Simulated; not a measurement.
**Single-point calculation, with input and output: MnRh**

System: MnRh (P4/mmm, 4 atoms in the cell).
Method: DFT PBEsol, scalar-relativistic, plane waves, PAW, spin-polarised.

The structure derives from an entry of the Crystallography Open Database. It belongs to a series of runs on one base structure; here: antiferromagnetic, doubled cell, propagation vector (0, 1/2, 0). Figures and captions count atoms from 1; the log counts them from 0 in places.

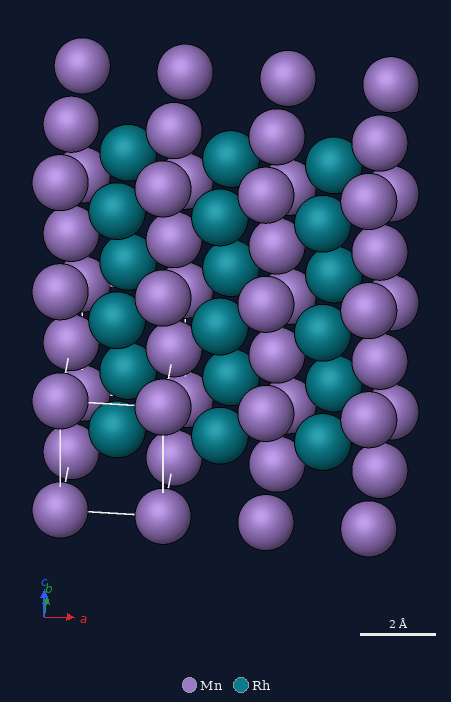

Figure 1. The structure (spheres-only view of the cell of the calculation, repeated 3 × 1 × 3, seen at an oblique angle).

Input:
```yaml
crystal:
  lattice:
    - [2.7789289088, 0.0, 0.0]
    - [0.0, 5.5578578176, 0.0]
    - [0.0, 0.0, 3.5599990504]
  atoms:
    - { symbol: Mn, position: [0.0, 0.0, 0.0], spin: 3.5 }
    - { symbol: Rh, position: [0.5, 0.25, 0.5] }
    - { symbol: Mn, position: [0.0, 0.5, 0.0], spin: -3.5 }
    - { symbol: Rh, position: [0.5, 0.75, 0.5] }
basis:
  ecutwfc: 420
  ecutrho_ratio: 4
kpoints:
  mp_grid: { grid: [12, 6, 10] }
hamiltonian:
  xc: pbesol
scf:
  occupations: { method: gaussian, width: 0.05 }
output:
  forces: true
  stress: true
  eigenvalues: true
  populations: true
magnetization:
  spin_polarized: true
```

Hardware: 4 threads of Arm Neoverse N1, 24 GiB of memory available, shared host.

Command:
```bash
dft run input.yaml --threads 4 --pin off --max-ram 9216MiB --backend cpu --events-out ev --progress --plain --runs-dir out
```

Output:
```
Engine: dft, aarch64-unknown-linux-gnu
Pseudopotentials: kind: paw
Pseudopotential: Mn, paw, valence charge 15, recommended cutoff 420 eV (normal), Mn.paw
Pseudopotential: Rh, paw, valence charge 17, recommended cutoff 420 eV (normal), Rh.paw
Functional definition: PBEsol
  exchange = pbesol_x
  correlation = pbesol_c
Crystal: 4 atoms, lattice volume = 54.984 Å³
Basis set: ecut = 420 eV, 1073 PW (Γ), exchange–correlation on 40×80×48 points (8 copies of the dense FFT grid, shifted against one another)
Bands: 43, of which v1, the nominal top of the filled ones, is band 32 counted from 1 (31 counted from 0)
Symmetry: 8 space group operations
Space group: Pmmm (ITA 47), of the structure as read, at distance tolerance 3.8e-5 Å
Magnetic group: BNS 47.254 (UNI 352), of the structure as read, at distance tolerance 3.8e-5 Å
k-points: 168 of 720
Non-local potential: Mn, projectors of the file, l = 0: 3, l = 1: 2, l = 2: 3, l = 3: 1
Non-local potential: Rh, projectors of the file, l = 0: 3, l = 1: 2, l = 2: 2, l = 3: 1
PAW form: soft (Blöchl's): semilocal exchange-correlation on the pseudo side does not see the compensation charge
PAW frozen core: Mn, regenerated for the run's functional, and the local potential with it (the file was generated under x = pbe(κ = 0.804, μ = 0.2195149727645171), c = pbe(β = 0.06672455060314922))
PAW frozen core: Rh, regenerated for the run's functional, and the local potential with it (the file was generated under x = pbe(κ = 0.804, μ = 0.2195149727645171), c = pbe(β = 0.06672455060314922))
PAW one-centre angular grid: Mn, 590 points (default); XC on 64 Gauss nodes
PAW one-centre angular grid: Rh, 590 points (default); XC on 64 Gauss nodes
Initial density: superposition of atomic densities (chi_scale 0.1, normalization cell)
Starting moments: Σ|m| = 7 μB on 2 of 4 sites
Starting magnetic order: antiferromagnet; a translation exchanges its spin sublattices: spin-degenerate at every k-point
Initial wavefunctions: pseudopotential atomic-orbital guess
Functional: x = pbesol(κ = 0.804, μ = 0.12345679012345678), c = pbesol(β = 0.046)
SCF iter   1: F=—  HF=-20417.017862 eV  |F-HF|=—  |Δ(HF+E_count)|=         —  Δρ=8.30e-2 (↑8.30e-2 ↓8.30e-2)  dr2=9.90e0  dr2_m=1.41e0  M=0.000 μB ∫|m|=5.296 μB  β_m=0.30  ethr=3.10e-3  ⟨swp⟩=4.9  Hψ=23296  notcnv=0  defer=68
Mixer restart at iter 1: flushing history
preconditioner: auto → Kerker (q_TF=auto, 2.798 Å⁻¹)  [metal: Δε(μ)=0.010 eV  Ē_g=6.909 eV  σ=0.050 eV  W_gap=0.11  n_scr=16 (ndim 8)  ℏωp=28.3 eV  f_vac=0.000  D(μ)=5.67/eV (n_scr^D=68)]
spin=Collinear: Kerker preconditioning applied to the charge; magnetization (m = ρ↑ − ρ↓) channel mixes plain (no charge-response kernel on spin).
SCF iter   2: F=—  HF=-20415.143370 eV  |F-HF|=—  |Δ(HF+E_count)|=    1.87e0  Δρ=3.42e-2 (↑3.42e-2 ↓3.42e-2)  dr2=2.60e0  dr2_m=7.11e-2  M=0.000 μB ∫|m|=6.050 μB  β_m=0.39  ethr=3.10e-3  ⟨swp⟩=2.3  Hψ=12356  notcnv=0  defer=568
SCF iter   3: F=—  HF=-20415.022289 eV  |F-HF|=—  |Δ(HF+E_count)|=   1.21e-1  Δρ=1.78e-2 (↑1.78e-2 ↓1.78e-2)  dr2=6.92e-2  dr2_m=1.21e-1  M=0.000 μB ∫|m|=6.642 μB  β_m=0.68  ethr=3.10e-3  ⟨swp⟩=2.0  Hψ=10855  notcnv=0  defer=568
SCF iter   4: F=—  HF=-20415.178109 eV  |F-HF|=—  |Δ(HF+E_count)|=   1.56e-1  Δρ=1.32e-2 (↑1.32e-2 ↓1.32e-2)  dr2=2.15e-1  dr2_m=4.20e-2  M=0.000 μB ∫|m|=6.745 μB  β_m=0.68  ethr=1.08e-4  ⟨swp⟩=2.0  Hψ=15036  notcnv=0  defer=574
SCF iter   5: F=—  HF=-20415.197391 eV  |F-HF|=—  |Δ(HF+E_count)|=   1.93e-2  Δρ=4.74e-3 (↑4.74e-3 ↓4.74e-3)  dr2=4.79e-2  dr2_m=3.88e-3  M=0.000 μB ∫|m|=6.732 μB  β_m=0.84  ethr=1.08e-4  ⟨swp⟩=2.9  Hψ=11681  notcnv=0  defer=574
SCF iter   6: F=—  HF=-20415.195327 eV  |F-HF|=—  |Δ(HF+E_count)|=   2.06e-3  Δρ=1.01e-3 (↑1.01e-3 ↓1.01e-3)  dr2=7.92e-4  dr2_m=3.22e-4  M=0.000 μB ∫|m|=6.769 μB  β_m=0.84  ethr=7.48e-5  ⟨swp⟩=2.0  Hψ=9646  notcnv=0  defer=574
SCF iter   7: F=—  HF=-20415.195762 eV  |F-HF|=—  |Δ(HF+E_count)|=   4.35e-4  Δρ=4.02e-4 (↑4.02e-4 ↓4.02e-4)  dr2=2.03e-4  dr2_m=8.01e-6  M=0.000 μB ∫|m|=6.756 μB  β_m=0.92  ethr=1.24e-6  ⟨swp⟩=2.0  Hψ=10364  notcnv=0  defer=569
SCF iter   8: F=—  HF=-20415.195837 eV  |F-HF|=—  |Δ(HF+E_count)|=   7.53e-5  Δρ=1.70e-4 (↑1.70e-4 ↓1.70e-4)  dr2=1.85e-5  dr2_m=1.03e-5  M=0.000 μB ∫|m|=6.761 μB  β_m=0.96  ethr=3.17e-7  ⟨swp⟩=2.0  Hψ=11744  notcnv=0  defer=569
SCF iter   9: F=—  HF=-20415.195831 eV  |F-HF|=—  |Δ(HF+E_count)|=   6.56e-6  Δρ=4.46e-5 (↑4.46e-5 ↓4.46e-5)  dr2=1.14e-6  dr2_m=7.01e-7  M=0.000 μB ∫|m|=6.762 μB  β_m=0.98  ethr=2.89e-8  ⟨swp⟩=1.0  Hψ=7224  notcnv=0  defer=569
SCF iter  10: F=—  HF=-20415.195831 eV  |F-HF|=—  |Δ(HF+E_count)|=   2.60e-7  Δρ=7.87e-6 (↑7.87e-6 ↓7.87e-6)  dr2=1.74e-7  dr2_m=2.12e-9  M=0.000 μB ∫|m|=6.763 μB  β_m=0.99  ethr=1.79e-9  ⟨swp⟩=2.0  Hψ=9836  notcnv=0  defer=569
SCF iter  11: F=-20415.195830 eV  HF=-20415.195831 eV  |F-HF|=1.81e-8  |Δ(HF+E_count)|=   1.89e-8  Δρ=3.04e-6 (↑3.04e-6 ↓3.04e-6)  dr2=2.21e-8  dr2_m=9.84e-10  M=0.000 μB ∫|m|=6.763 μB  ethr=1.56e-10  ⟨swp⟩=7.9  Hψ=26794  notcnv=0
SCF 1 converged in 11 iterations: F = -20415.195830 eV  dr2 = 2.21e-8
  greatest PAW one-centre occupation: 1.001 electrons in one spin orbital (limit 2), on the Mn atom at site 2 (counted from 0), in its partial waves of l = 1
```

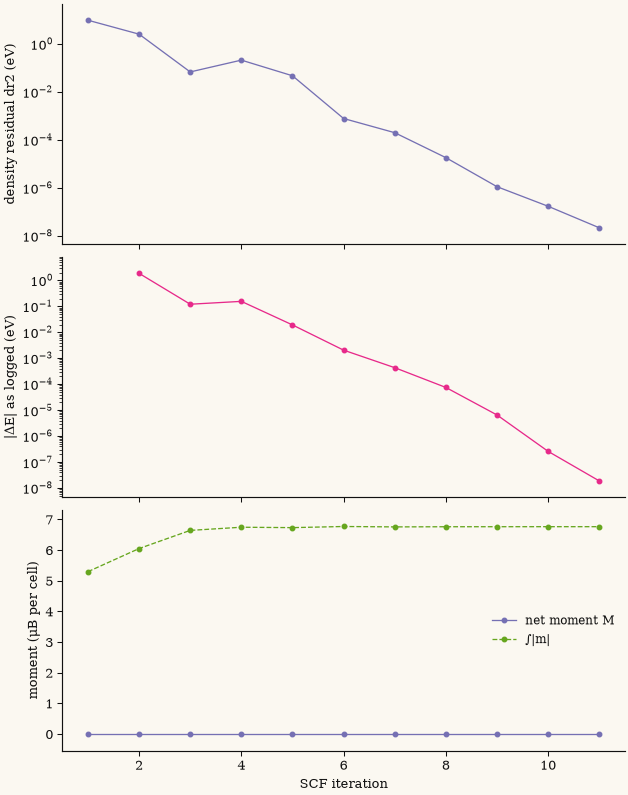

Figure 2. Convergence of the self-consistent field: density residual dr2, size of the energy change and magnetic moment against the SCF iteration. The residual comes down, with one marked jump up, by a factor of about 3, at step 4. The net moment stays at 0.0 μB per cell.

```
SCF converged after 11 iterations
Magnetization: 0.0000 μB (32.0000 up, 32.0000 down)
Absolute magnetization: 6.7752 μB (∫|ρ↑−ρ↓|, with the PAW one-centre terms)
Spin contamination: 3.4428 ħ² per cell (⟨S²⟩ above its minimum at these occupations)
Per-site moments (μB) at R_I (Å): [(3.1530623319241244, 1.0936791077758272), (3.404876852928138e-17, 1.0936791077758272), (-3.1530623319241244, 1.0936791077758272), (-2.3572131840534798e-17, 1.0936791077758272)]
Free energy (F): -20415.195830 eV
Harris-Foulkes:  -20415.195831 eV  (|F-HF|=1.81e-8)
Internal energy: -20415.189015 eV  (E = F + TS)
E sigma→0 (E₀):  -20415.192423 eV
Entropy (-TS):   -0.006815 eV (-1.704 meV/atom)
Fermi energy:    18.670073 eV
--- Per-component energies (eV) ---
  E_band       = -640.258962
  E_kinetic    = 1750.252575
  E_local      = -6805.752046  (includes V_loc(G=0)·N_el)
  E_nonlocal   = 1204.198264
  E_hartree    = 2598.028593
  E_xc         = -665.427394
  E_vxc        = -844.045862  (∫ρ·V_xc dr)
  E_paw        = -9590.424226  (= ΣΔE_a)
  E_vpaw       = -1140.970732  (= ΣTr[D̂ρ^β])
  E_aug_tail   = 0.001627  (compensation charges beyond the density's cutoff)
  E_ewald      = -8906.958109
  E_core_change = 0.891700  (= ΣΔE_core)
  E_smearing   = -0.006815  (= −TS)
  E_closure    = -0.000000  (closes the sum)
  Σ components = -20415.195830   (vs F -20415.195830, Δ=0.00e0)
--- Forces (eV/Å), atoms counted from 1 ---
  atom   1  Mn     0.00000000     0.00000000     0.00000000
  atom   2  Rh     0.00000000    -0.00000000     0.00000000
  atom   3  Mn     0.00000000     0.00000000     0.00000000
  atom   4  Rh     0.00000000     0.00000000     0.00000000
  max |Σ_I F_I| component: 4.04e-28 eV/Å
--- Stress (GPa, compression-positive) ---
       -8.605796       0.000000       0.000000
        0.000000     -11.943176       0.000000
        0.000000       0.000000     -11.005962
  P = ⅓ Tr σ = -10.5183 GPa (-105.183 kbar)
--- Band table (eV; the first three rows and the last of 336) ---
  k-point 0 ↑: bands = ["-61.7658", "-59.5320", "-59.5061", "-58.3331", "-30.6427", "-30.6391", "-30.5270", "-27.6005", "-27.5222", "-27.3934", "-27.3813", "-27.3576", "-27.3012", "-27.2103", "-27.1490", "-27.0957", "10.9352", "13.6256", "13.8850", "14.3114", "15.3507", "15.4596", "15.5005", "16.0742", "16.3862", "16.5838", "17.0806", "17.1027", "17.4939", "17.7954", "17.9421", "18.4230", "18.5208", "19.5802", "20.4989", "20.6450", "20.9193", "21.3843", "21.4960", "22.9970", "30.5419", "30.5481", "30.8854"]
  k-point 1 ↑: bands = ["-61.7656", "-59.5319", "-59.5060", "-58.3332", "-30.6432", "-30.6397", "-30.5268", "-27.6141", "-27.5056", "-27.4247", "-27.3550", "-27.3548", "-27.3011", "-27.2060", "-27.1544", "-27.0986", "11.0775", "13.6864", "13.9252", "14.2862", "14.7963", "15.5313", "16.0925", "16.1725", "16.3815", "16.6027", "16.9693", "17.0167", "17.5375", "17.7913", "17.9723", "18.4955", "18.6166", "19.5472", "20.3729", "20.6673", "20.8501", "21.3268", "21.4498", "22.4292", "30.2273", "30.2933", "30.8452"]
  k-point 2 ↑: bands = ["-61.7654", "-59.5316", "-59.5059", "-58.3336", "-30.6446", "-30.6413", "-30.5262", "-27.6363", "-27.4757", "-27.4601", "-27.3473", "-27.3331", "-27.3008", "-27.1941", "-27.1684", "-27.1067", "11.4910", "13.8379", "13.9818", "14.1955", "14.3516", "15.8030", "16.3219", "16.4223", "16.5056", "16.6906", "16.7648", "16.9649", "17.6453", "17.8719", "18.0645", "18.5783", "18.7667", "19.4473", "20.0524", "20.7250", "20.7428", "20.9932", "21.1291", "21.4870", "28.6420", "28.8314", "31.6770"]
  k-point 167 ↓: bands = ["-61.7526", "-59.4930", "-59.4929", "-58.3213", "-30.6560", "-30.6339", "-30.6278", "-27.6675", "-27.5846", "-27.5086", "-27.4303", "-27.4291", "-27.3743", "-27.2792", "-27.1924", "-27.1431", "14.0476", "14.3063", "14.8657", "15.0023", "15.1077", "15.3730", "15.8365", "15.9061", "16.3696", "16.5538", "16.9679", "17.4172", "17.6667", "17.8017", "18.1610", "18.4353", "19.0723", "19.8485", "20.1000", "21.3079", "23.1803", "23.3751", "23.6957", "23.9704", "25.9114", "26.0408", "26.7361"]
--- Löwdin populations: 4 sites ---
  site symbol       q [e]    m [muB]
     0     Mn     14.5218     3.3589
     1     Rh     17.1920     0.0000
     2     Mn     14.5218    -3.3589
     3     Rh     17.1920     0.0000
  spilling = 0.008942 (of n_electrons = 64.000000)
```

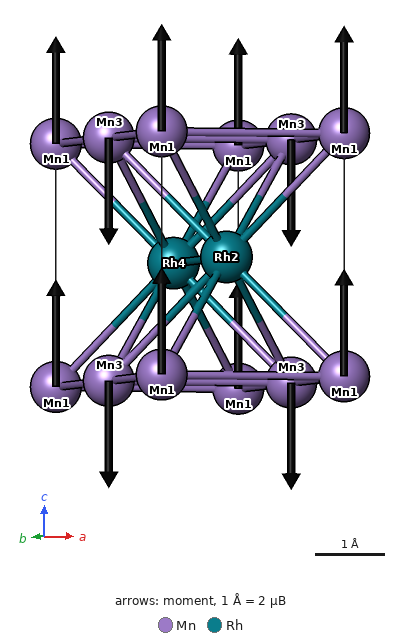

Figure 3. Magnetic moments of the sites as black arrows (ball-and-stick view of the cell of the calculation, seen at an oblique angle; atoms are numbered from 1 in the order of the input); small moments hardly show. The run is collinear, so the axis drawn is arbitrary. Site moments: Mn1 (3.15 μB); Mn3 (−3.15 μB). They are counted near the atoms and needn't add up to the moment of the cell.

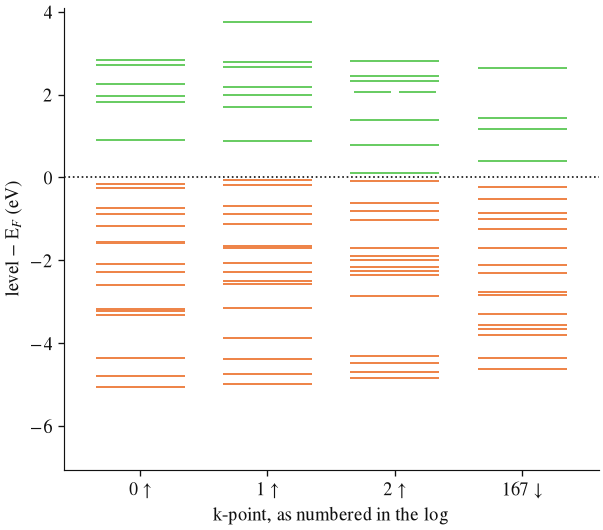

Figure 4. Kohn–Sham levels near the Fermi level (dotted) at the few k-points that the log prints; levels within 0.02 eV of each other stand side by side. The system is metallic on the full mesh.

Results in brief:

```tsv
quantity	value
outcome	converged
space group (tolerance 0.01 Å)	P4/mmm (123)
electrons treated	64
free energy	−20415.1958 eV
Fermi energy	18.670 eV
gap on the k-point mesh	none (metallic)
net moment of the cell	0.00 μB
integrated absolute moment	6.78 μB
pressure	−10.52 GPa
largest force (length of the vector)	under 0.001 eV/Å
wall time	22 s (CPU time 84 s)
peak memory	0.8 GiB
```

Remarks:

The cell is under a tension of 10.5 GPa at this level, so it is not at its equilibrium volume.
